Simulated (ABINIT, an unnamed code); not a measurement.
# K2LiAlH6 (Fm-3m): Bethe-Salpeter spectra with ABINIT, part 2 of 3

Aim: the absorption spectrum of K2LiAlH6 (Fm-3m) with electron-hole interaction, and what each part of the kernel does.

ABINIT 10.8.3.22 (patched build) and the unnamed code; LDA and many-body steps on it, plane waves. Known limits of the many-body steps: not at the basis limit; coarse k mesh; bindings not settled in the k mesh.

So far. Step 5 (Excitons): The lowest state lies at 3.805 eV, 0.847 eV under the direct gap. Step 6 (Triplet (no exchange term)): The lowest triplet lies at 3.721 eV; without spin-orbit coupling triplets are dark, so no spectrum is read.

### Step 7. Beyond Tamm-Dancoff

Level of this step: Bethe-Salpeter equation on LDA with a scissors shift, plane waves, norm-conserving pseudopotentials (ABINIT).

Contents of run.abi:

```
acell 3*1.0 Angstrom
rprim 
  -0.000000000000 3.880349530400 3.880349530400
  3.880349530400 0.000000000000 3.880349530400
  3.880349530400 3.880349530400 0.000000000000
ntypat 4
znucl 19 3 13 1
natom 10
typat 1 1 2 3 4 4 4 4 4 4
xred 
  0.750000000000 0.750000000000 0.750000000000
  0.250000000000 0.250000000000 0.250000000000
  0.500000000000 0.500000000000 0.500000000000
  0.000000000000 -0.000000000000 -0.000000000000
  0.772107360000 0.227892640000 0.227892640000
  0.772107360000 0.227892640000 0.772107360000
  0.227892640000 0.772107360000 0.772107360000
  0.227892640000 0.772107360000 0.227892640000
  0.227892640000 0.227892640000 0.772107360000
  0.772107360000 0.772107360000 0.227892640000
pp_dirpath "pseudos"
pseudos "K.upf, Li.upf, Al.upf, H.upf"
ecut 33
ngkpt 2 2 2
nshiftk 1
shiftk 0 0 0
kptopt 1
chksymbreak 0
istwfk *1
occopt 1
irdwfk 1
optdriver 99
bs_calctype 1
mbpt_sciss 1.926 eV
bs_loband 11
nband 19
bs_exchange_term 1
bs_coulomb_term 11
bs_coupling 1
bs_algorithm 1
bs_freq_mesh 0 9 0.05 eV
zcut 0.15 eV
ecuteps 3.6
ecutwfn 16.5
inclvkb 2
irdscr 1
indata_prefix "in"
outdata_prefix "out"
tmpdata_prefix "tmp"
```

The run is started by

```sh
$ abinit run.abi > log
```

Numbers of over 12 decimals in the logs are rounded to 6 here.

Output:

```text
.Version 10.8.3.22 of ABINIT. v10.8.2 released Aug 2026.

 Symmetries : space group Fm -3 m (#225); Bravais cF (face-center cubic)
[... echo of the input left out ...]
== DATASET  1 ==================================================================
-   mpi_nproc: 1, omp_nthreads: -1 (-1 if OMP is not activated)

--- !DatasetInfo
iteration_state: {dtset: 1, }
dimensions: {natom: 10, nkpt: 3, mband: 19, nsppol: 1, nspinor: 1, nspden: 1, mpw: 2565, }
cutoff_energies: {ecut:  16.5, pawecutdg:  -1.0, }
electrons: {nelect:   3.00000000E+01, charge:   0.00000000E+00, occopt:   1.00000000E+00, tsmear:   1.00000000E-02, }

 Exciton: Calculation of dielectric properties by solving the Bethe-Salpeter equation
 in frequency domain and reciprocal space on a transitions basis set.
 Based on a program developed by L. Reining, V. Olevano, F. Sottile,
 S. Albrecht, and G. Onida. Incorporated in ABINIT by M. Giantomassi.

.Using double precision arithmetic ; gwpc =  8

[... cell and pseudopotentials left out ...]
--------------------------------------------------------------------------------

 ==== K-mesh for the wavefunctions ====
 Number of points in the irreducible wedge :     3
[... list of points left out ...]
 Together with 48 symmetry operations and time-reversal symmetry
 yields     8 points in the full Brillouin Zone.

 ==== Q-mesh for the screening function ====
 Number of points in the irreducible wedge :     3
[... list of points left out ...]
 Together with 48 symmetry operations and time-reversal symmetry
 yields     8 points in the full Brillouin Zone.

 vcoul_init : cutoff-mode = AUXILIARY_FUNCTION
 q-points for optical limit:   1
     1)      0.000010    0.000020    0.000030
 setmesh: FFT mesh size selected  =    27x   27x   27
[...]
q = (  0.000000  1.347594  0.000000) [r.l.u.]
 q = (  0.000000  0.000000  1.347594) [r.l.u.]
 q = ( -0.000000  1.167051  1.167051) [r.l.u.]
 q = (  1.167051  0.000000  1.167051) [r.l.u.]
 q = (  1.167051  1.167051  0.000000) [r.l.u.]
 Number of electrons calculated from density =   29.9901; Expected =   30.0000
 average of density, n =  0.038031
 r_s =    1.8447
 omega_plasma =   18.8116 [eV]

. Writing resonant excitonic Hamiltonian on file out_BSR; file size=   0.00 [Gb].
. Writing coupling excitonic Hamiltonian on file out_BSC; file size=   0.00 [Gb].
. Direct diagonalization of the full excitonic Hamiltonian, Matrix size= 320
. Using LAPACK sequential version to solve FHv = ev with H positive definite.
 First excitonic eigenvalue:    3.81 [eV].
 Last  excitonic eigenvalue:   10.85 [eV].

 GW  direct gap       4.65  0.00 [eV]
 EXC direct gap       3.81  0.00 [eV]
 EXC binding energy   0.84  0.00 [eV]

 Excitonic eigenvalues up to the GW energy gap [eV]
161 (  3.81  0.00)
162 (  3.82  0.00)
163 (  4.43  0.00)
164 (  4.43  0.00)
165 (  4.47  0.00)

 Macroscopic dielectric function:
 omega [eV] <KS_RPA_nlf>  <GW_RPA_nlf>  <BSE>
   0.0000   3.8979   0.0000   3.1266   0.0000   3.4463  -0.0000
   0.0500   3.8982   0.0016   3.1267   0.0006   3.4465   0.0010
   0.1000   3.8989   0.0032   3.1270   0.0012   3.4470   0.0020
[...]
0.4000   3.9148   0.0128   3.1331   0.0049   3.4572   0.0082
   0.4500   3.9193   0.0144   3.1349   0.0056   3.4600   0.0092

 Writing KS-RPA macroscopic dielectric function without local fields to file: out_RPA_NLF_MDF
 Writing GW-RPA macroscopic dielectric function without local fields to file: out_GW_NLF_MDF
 Writing EXC Macroscopic dielectric function to file: out_EXC_MDF

== END DATASET(S) ==============================================================
================================================================================

 -outvars: echo values of variables after computation  --------
           etotal      0.0000000000E+00
            nband          19
             nkpt           3
          spgroup         225
 [... the other variables as echoed above ...]

 Calculation completed.
```

This step gave:

| Quantity | Value |
| --- | --- |
| direct gap of the transition levels | 4.652 eV |
| transitions in the window | 160 |
| lowest state | 3.81 eV |
| binding of the lowest state below the direct gap | 0.8417 eV |
| Coulomb term of one mesh cell | 0.9896 eV |

The binding is 0.85 times the screened Coulomb term of one mesh cell (0.99 eV), so it is not shown settled.

The lowest state lies at 3.810 eV, 0.842 eV under the direct gap.

### Step 8. RPA with local fields (no direct term)

run.abi, as its differences from that of step 7:

```diff
@@ -35,8 +35,8 @@
 bs_loband 11
-nband 19
+nband 23
 bs_exchange_term 1
-bs_coulomb_term 11
-bs_coupling 1
-bs_algorithm 1
-bs_freq_mesh 0 9 0.05 eV
+bs_coulomb_term 0
+bs_coupling 0
+bs_algorithm 2
+bs_freq_mesh 0 11 0.1 eV
 zcut 0.15 eV
@@ -46,2 +46,4 @@
 irdscr 1
+bs_haydock_niter 300
+bs_haydock_tol -0.02 0
 indata_prefix "in"
```

The run is started by

```sh
$ abinit run.abi > log
```

Output:

```text
.Version 10.8.3.22 of ABINIT. v10.8.2 released Aug 2026.

 Symmetries : space group Fm -3 m (#225); Bravais cF (face-center cubic)
[... echo of the input left out ...]
== DATASET  1 ==================================================================
-   mpi_nproc: 1, omp_nthreads: -1 (-1 if OMP is not activated)

--- !DatasetInfo
iteration_state: {dtset: 1, }
dimensions: {natom: 10, nkpt: 3, mband: 23, nsppol: 1, nspinor: 1, nspden: 1, mpw: 2565, }
cutoff_energies: {ecut:  16.5, pawecutdg:  -1.0, }
[...]
0.1000   4.2802   0.0033   3.4380   0.0013   3.2998   0.0011
   0.2000   4.2835   0.0066   3.4393   0.0026   3.3009   0.0022
[...]
0.8000   4.3512   0.0278   3.4658   0.0107   3.3235   0.0091
   0.9000   4.3710   0.0317   3.4734   0.0122   3.3300   0.0103

== END DATASET(S) ==============================================================
================================================================================

 -outvars: echo values of variables after computation  --------
           etotal      0.0000000000E+00
            nband          23
             nkpt           3
          spgroup         225
 [... the other variables as echoed above ...]

 Calculation completed.
```

Numbers from this step:

* direct gap of the transition levels: 4.652 eV
* transitions in the window: 320

The ε₂ has structure finer than the step of the table below, so its rows give means over 0.5 eV, whole bins alone (the curve runs from 0 to 10.9 eV). Peaks (eV: height): BSE 6.70: 8.29, 7.40: 19.1, 7.70: 18.7, 10.70: 3.41; no electron-hole interaction 6.70: 14.9, 7.10: 17.3, 9.50: 4.30, 10.20: 4.67; Kohn-Sham, no shift 4.70: 15.0, 5.20: 17.1, 7.60: 4.11, 8.30: 4.45.

Mean over the three Cartesian directions of q; broadening 0.15 eV; transition window only. Limits: finite bands, cutoff and mesh; coarse k mesh. The ε₂ by photon energy; means over each step:

```csv
photon energy (eV),BSE,no electron-hole interaction,"Kohn-Sham, no shift"
0.5,0.00565,0.00662,0.0170
1.0,0.0116,0.0136,0.0359
1.5,0.0182,0.0215,0.0595
2.0,0.0259,0.0308,0.0922
2.5,0.0354,0.0424,0.143
3.0,0.0476,0.0577,0.232
3.5,0.0642,0.0791,0.427
4.0,0.0883,0.111,1.06
4.5,0.126,0.164,6.89
5.0,0.191,0.261,13.8
5.5,0.327,0.484,12.6
6.0,0.738,1.30,6.16
6.5,4.07,8.58,1.56
7.0,7.63,14.3,0.982
7.5,16.6,11.4,2.75
8.0,8.72,5.31,2.41
8.5,1.63,1.35,3.10
9.0,0.928,1.04,2.26
9.5,1.93,2.84,1.39
10.0,1.49,2.72,0.408
10.5,3.01,2.82,0.408
```

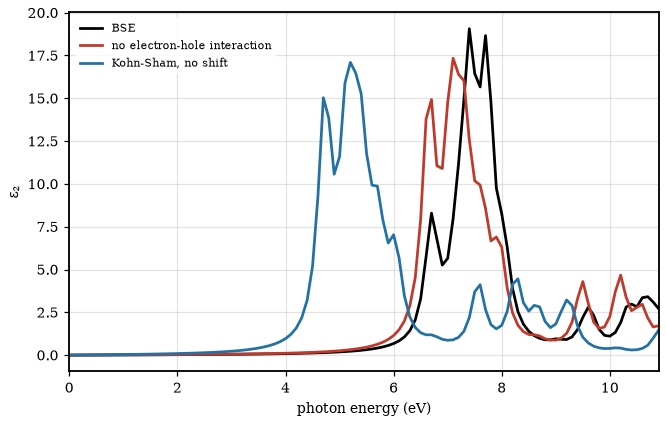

ε₂, plotted against photon energy.

### Step 9. Dielectric constant by perturbation theory

This step: unnamed code; DFT, LDA, linear response to an electric field, plane waves, PAW.

The response to a uniform field gives ε∞, a yardstick for the screening that GW builds on its mesh.

Contents of input.yaml:

```yaml
crystal:
  lattice:
    - [0.0, 3.8803495304, 3.8803495304]
    - [3.8803495304, 0.0, 3.8803495304]
    - [3.8803495304, 3.8803495304, 0.0]
  atoms:
    - { symbol: K, position: [0.75, 0.75, 0.75] }
    - { symbol: K, position: [0.25, 0.25, 0.25] }
    - { symbol: Li, position: [0.5, 0.5, 0.5] }
    - { symbol: Al, position: [0.0, 0.0, 0.0] }
    - { symbol: H, position: [0.77210736, 0.22789264, 0.22789264] }
    - { symbol: H, position: [0.77210736, 0.22789264, 0.77210736] }
    - { symbol: H, position: [0.22789264, 0.77210736, 0.77210736] }
    - { symbol: H, position: [0.22789264, 0.77210736, 0.22789264] }
    - { symbol: H, position: [0.22789264, 0.22789264, 0.77210736] }
    - { symbol: H, position: [0.77210736, 0.77210736, 0.22789264] }
kpoints:
  mp_grid: { grid: [6, 6, 6] }
hamiltonian:
  xc: lda
scf:
  occupations: { method: fixed }
dielectric: {}
```

The run is started by

```sh
$ dft run input.yaml --threads 1 --pin off --max-ram 1382MiB --backend cpu --events-out ev --progress --plain --runs-dir out
```

Output:

```text
Engine: dft, aarch64-unknown-linux-gnu
Pseudopotentials: kind: paw
Pseudopotential: K, paw, valence charge 9, recommended cutoff 420 eV (normal), K.paw
Pseudopotential: Li, paw, valence charge 3, recommended cutoff 420 eV (normal), Li.paw
Pseudopotential: Al, paw, valence charge 3, recommended cutoff 420 eV (normal), Al.paw
Pseudopotential: H, paw, valence charge 1, recommended cutoff 420 eV (normal), H.paw
[...]
site 5:
[...]
site 6:
[...]
site 7:
[...]
site 8:
[...]
0.00000    0.00000   -1.21750
    site 9:
        -0.71484   -0.00000   -0.00000
        -0.00000   -0.71484    0.00000
        -0.00000    0.00000   -1.21750
  Z* charge neutrality: 6.366e-6 e pre-enforcement
  k-mesh period / interband length: 32.9 Å / 1.60 Å = 20.61 at k = (0.0000, -0.5000, -0.5000), direct gap 3.367 eV — 14 or more, which is no proof of convergence
[key lines of the parts left out:]
SCF converged after 8 iterations
Free energy (F): -3804.049910 eV
Fermi energy:    2.916884 eV
```

Run time: 26 s. Hardware: 1 thread; peak memory 0.55 GiB.

The field response gives a mean ε∞ of 3.71, which the model screening below takes as its input.

### Step 10. Model screening

This step: ABINIT 10.8.3.22 (patched build); Bethe-Salpeter equation on LDA with a scissors shift, plane waves, norm-conserving pseudopotentials.

run.abi, as its differences from that of step 8:

```diff
@@ -37,3 +37,3 @@
 bs_exchange_term 1
-bs_coulomb_term 0
+bs_coulomb_term 21
 bs_coupling 0
@@ -45,3 +45,4 @@
 inclvkb 2
-irdscr 1
+mdf_epsinf 3.71
+irdden 1
 bs_haydock_niter 300
```

The run is started by

```sh
$ abinit run.abi > log
```

Output:

```text
.Version 10.8.3.22 of ABINIT. v10.8.2 released Aug 2026.

 Symmetries : space group Fm -3 m (#225); Bravais cF (face-center cubic)
[... echo of the input left out ...]
== DATASET  1 ==================================================================
-   mpi_nproc: 1, omp_nthreads: -1 (-1 if OMP is not activated)

--- !DatasetInfo
iteration_state: {dtset: 1, }
dimensions: {natom: 10, nkpt: 3, mband: 23, nsppol: 1, nspinor: 1, nspden: 1, mpw: 2565, }
cutoff_energies: {ecut:  16.5, pawecutdg:  -1.0, }
[...]
0.1000   4.2802   0.0033   3.4380   0.0013   3.9320   0.0023
   0.2000   4.2835   0.0066   3.4393   0.0026   3.9343   0.0046
[...]
0.8000   4.3512   0.0278   3.4658   0.0107   3.9813   0.0192
   0.9000   4.3710   0.0317   3.4734   0.0122   3.9949   0.0218

== END DATASET(S) ==============================================================
================================================================================

 -outvars: echo values of variables after computation  --------
           etotal      0.0000000000E+00
            nband          23
             nkpt           3
          spgroup         225
 [... the other variables as echoed above ...]

 Calculation completed.
```

This step gave:

```
direct gap of the transition levels : 4.652 eV
transitions in the window           : 320
Coulomb term of one mesh cell       : 1.126 eV
```

The ε₂ has structure finer than the step of the table below, so its rows give means over 0.5 eV, whole bins alone (the curve runs from 0 to 10.9 eV). Peaks (eV: height): BSE 5.70: 27.8; no electron-hole interaction 6.70: 14.9, 7.10: 17.3, 9.50: 4.30, 10.20: 4.67; Kohn-Sham, no shift 4.70: 15.0, 5.20: 17.1, 7.60: 4.11, 8.30: 4.45.

Mean over the three Cartesian directions of q; broadening 0.15 eV; transition window only. Limits: finite bands, cutoff and mesh; coarse k mesh; exciton not shown settled in the k mesh. The ε₂ by photon energy; means over each step:

```csv
photon energy (eV),BSE,no electron-hole interaction,"Kohn-Sham, no shift"
0.5,0.0118,0.00662,0.0170
1.0,0.0246,0.0136,0.0359
1.5,0.0397,0.0215,0.0595
2.0,0.0590,0.0308,0.0922
2.5,0.0857,0.0424,0.143
3.0,0.126,0.0577,0.232
3.5,0.193,0.0791,0.427
4.0,0.323,0.111,1.06
4.5,0.636,0.164,6.89
5.0,1.88,0.261,13.8
5.5,14.5,0.484,12.6
6.0,16.5,1.30,6.16
6.5,7.02,8.58,1.56
7.0,3.39,14.3,0.982
7.5,1.14,11.4,2.75
8.0,0.701,5.31,2.41
8.5,2.03,1.35,3.10
9.0,1.79,1.04,2.26
9.5,2.41,2.84,1.39
10.0,1.72,2.72,0.408
10.5,1.34,2.82,0.408
```

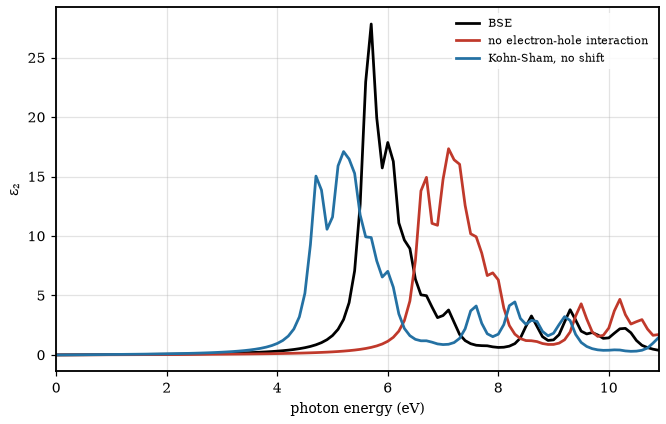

ε₂ against photon energy.

### Step 11. Empty states on the mesh, 4×4×4 mesh, 37 bands

This step: DFT, LDA, plane waves, norm-conserving pseudopotentials.

run.abi, as its differences from that of step 10:

```diff
@@ -23,28 +23,15 @@
 ecut 33
-ngkpt 2 2 2
+ngkpt 4 4 4
 nshiftk 1
-shiftk 0 0 0
-kptopt 1
+shiftk 0.11 0.21 0.31
+kptopt 3
 chksymbreak 0
+iscf -2
+irdden 1
 istwfk *1
-occopt 1
-irdwfk 1
-optdriver 99
-bs_calctype 1
-mbpt_sciss 1.926 eV
-bs_loband 11
-nband 23
-bs_exchange_term 1
-bs_coulomb_term 21
-bs_coupling 0
-bs_algorithm 2
-bs_freq_mesh 0 11 0.1 eV
-zcut 0.15 eV
-ecuteps 3.6
-ecutwfn 16.5
-inclvkb 2
-mdf_epsinf 3.71
-irdden 1
-bs_haydock_niter 300
-bs_haydock_tol -0.02 0
+nband 37
+nbdbuf 4
+tolwfr 1e-09
+nstep 60
+prtvol 0
 indata_prefix "in"
```

The run is started by

```sh
$ abinit run.abi > log
```

Output:

```text
.Version 10.8.3.22 of ABINIT. v10.8.2 released Aug 2026.

 Symmetries : space group Fm -3 m (#225); Bravais cF (face-center cubic)
[... echo of the input left out ...]
== DATASET  1 ==================================================================
-   mpi_nproc: 1, omp_nthreads: -1 (-1 if OMP is not activated)

--- !DatasetInfo
iteration_state: {dtset: 1, }
dimensions: {natom: 10, nkpt: 64, mband: 37, nsppol: 1, nspinor: 1, nspden: 1, mpw: 7174, }
cutoff_energies: {ecut:  33.0, pawecutdg:  -1.0, }
[...]
0.26865    0.26939    0.27324    0.28792    0.29143    0.29212    0.36870    0.37242
   0.41003    0.41173    0.41355    0.45943    0.46049    0.46143    0.47025    0.47129
   0.48198    0.50435    0.61353    0.61383    0.61831
 prteigrs : prtvol=0 or 1, do not print more k-points.

== END DATASET(S) ==============================================================
================================================================================

 -outvars: echo values of variables after computation  --------
            nband          37
             nkpt          64
          spgroup         225
 [... the other variables as echoed above ...]

 Calculation completed.
```

Numbers from this step:

```yaml
gap: 2.258 eV
k_of_the_valence_top: 0.0275, -0.4475, -0.4225
k_of_the_conduction_bottom: 0.0275, 0.0525, 0.0775
least_direct_gap: 2.791 eV
k_points_computed: 64
lowest_point_of_the_top_converged_band_above_the_valence_top: 10.49 eV
```

On this mesh the gap is 2.258 eV.

### Step 12. Denser, shifted k mesh (4×4×4)

This step: Bethe-Salpeter equation on LDA with a scissors shift, plane waves, norm-conserving pseudopotentials.

run.abi, as its differences from that of step 11:

```diff
@@ -28,10 +28,23 @@
 chksymbreak 0
-iscf -2
+istwfk *1
+occopt 1
+irdwfk 1
+optdriver 99
+bs_calctype 1
+mbpt_sciss 1.926 eV
+bs_loband 11
+nband 23
+bs_exchange_term 1
+bs_coulomb_term 21
+bs_coupling 0
+bs_algorithm 2
+bs_freq_mesh 0 11 0.1 eV
+zcut 0.15 eV
+ecuteps 3
+ecutwfn 16.5
+inclvkb 2
+mdf_epsinf 3.71
 irdden 1
-istwfk *1
-nband 37
-nbdbuf 4
-tolwfr 1e-09
-nstep 60
-prtvol 0
+bs_haydock_niter 300
+bs_haydock_tol -0.02 0
 indata_prefix "in"
```

The run is started by

```sh
$ abinit run.abi > log
```

Output:

```text
.Version 10.8.3.22 of ABINIT. v10.8.2 released Aug 2026.

 Symmetries : space group Fm -3 m (#225); Bravais cF (face-center cubic)
[... echo of the input left out ...]
== DATASET  1 ==================================================================
-   mpi_nproc: 1, omp_nthreads: -1 (-1 if OMP is not activated)

--- !DatasetInfo
iteration_state: {dtset: 1, }
dimensions: {natom: 10, nkpt: 64, mband: 23, nsppol: 1, nspinor: 1, nspden: 1, mpw: 2556, }
cutoff_energies: {ecut:  16.5, pawecutdg:  -1.0, }
[...]
0.1000   3.4178   0.0020   2.8399   0.0009   3.2306   0.0015
   0.2000   3.4198   0.0041   2.8408   0.0017   3.2321   0.0031
[...]
0.8000   3.4610   0.0168   2.8581   0.0070   3.2633   0.0127
   0.9000   3.4730   0.0191   2.8631   0.0079   3.2723   0.0144

== END DATASET(S) ==============================================================
================================================================================

 -outvars: echo values of variables after computation  --------
           etotal      0.0000000000E+00
            nband          23
             nkpt          64
          spgroup         225
 [... the other variables as echoed above ...]

 Calculation completed.
```

Numbers from this step:

```
direct gap of the transition levels : 4.717 eV
transitions in the window           : 2560
Coulomb term of one mesh cell       : 0.5629 eV
```

The ε₂ has structure finer than the step of the table below, so its rows give means over 1 eV, whole bins alone (the curve runs from 0 to 10.9 eV). Peaks (eV: height): BSE 6.1: 15.7; no electron-hole interaction 7.3: 8.91, 8.1: 8.38; Kohn-Sham, no shift 5.4: 8.94, 6.2: 8.29.

Mean over the three Cartesian directions of q; broadening 0.15 eV; transition window only. Limits: finite bands, cutoff and mesh; exciton not shown settled in the k mesh. The ε₂ by photon energy; means over each step:

```csv
photon energy (eV),BSE,no electron-hole interaction,"Kohn-Sham, no shift"
1,0.0163,0.00894,0.0219
2,0.0384,0.0199,0.0543
3,0.0783,0.0362,0.132
4,0.183,0.0665,0.618
5,0.877,0.150,5.39
6,10.3,0.724,7.50
7,5.69,5.89,3.89
8,2.26,7.31,2.67
9,1.62,3.70,2.01
10,1.28,2.64,0.841
```

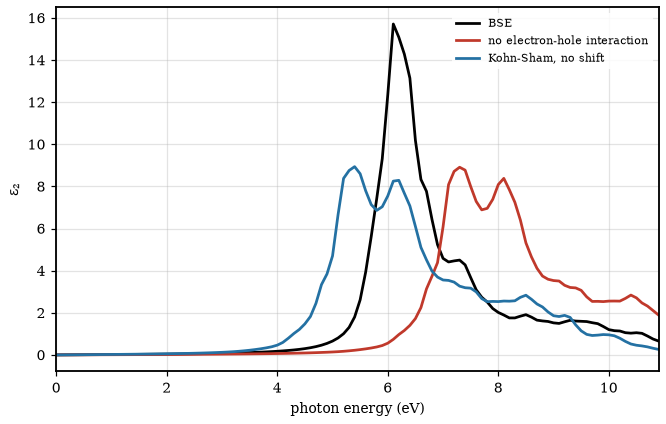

ε₂, plotted against photon energy.

(Continued in part 3 of 3.)

[Paths, hosts, dates, memory and timing lines, banners, echoed tables and standing remarks are left out of the program output.]

[Logs are printed without paths, hosts, clocks, repeated set-up lines and the standing remarks that a program may print on its own settings, such as how far it seeks lower states.]

[Runs of the session that timed out or met a known fault of the program may be left out.]

[Hosts, paths, dates, database ids (printed as entryN), source tags and the programs' standing remarks are cut or masked in the printed files.]

[G0W0 gaps are taken among the corrected bands and points alone; a level outside them can change the order at an edge.]

[Where the unnamed code stands beside ABINIT at settings called matched, ABINIT's density can come from a denser mesh and the files from another edition; pairs whose starting gaps differed by over 0.03 eV were left out, so agreement reads better than it is.]
